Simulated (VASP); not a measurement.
# How the atoms of MnSi vibrate

Brownleeite (MnSi, space group P2₁3, No. 198). Drawn is one of the zone-centre modes. The arrows give direction and relative size of each atom's displacement. Modes computed with LDA+U in VASP (6 × 6 × 6 k-points), at the computed lattice constants.

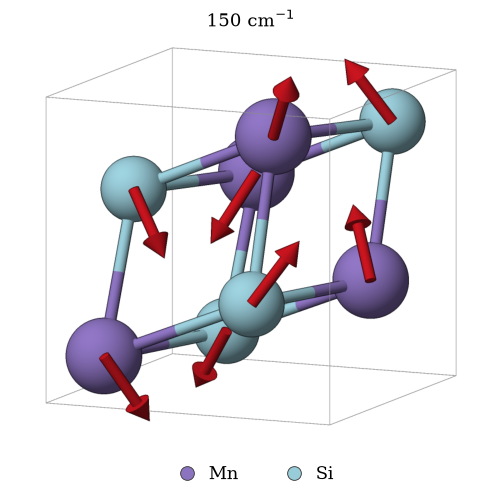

The mode at 150 cm⁻¹ is twofold, so the motion can also point elsewhere; in it Mn has 69 % of the kinetic energy.

The run is spin-polarised.

Measured cost: 7.4 min on 8 MPI ranks of AMD EPYC 7R43 (Zen 3), shared host (VASP, finite displacements, LDA+U, spin-polarised, MnSi, 8 atoms, k-mesh 6×6×6, cutoff 450 eV).
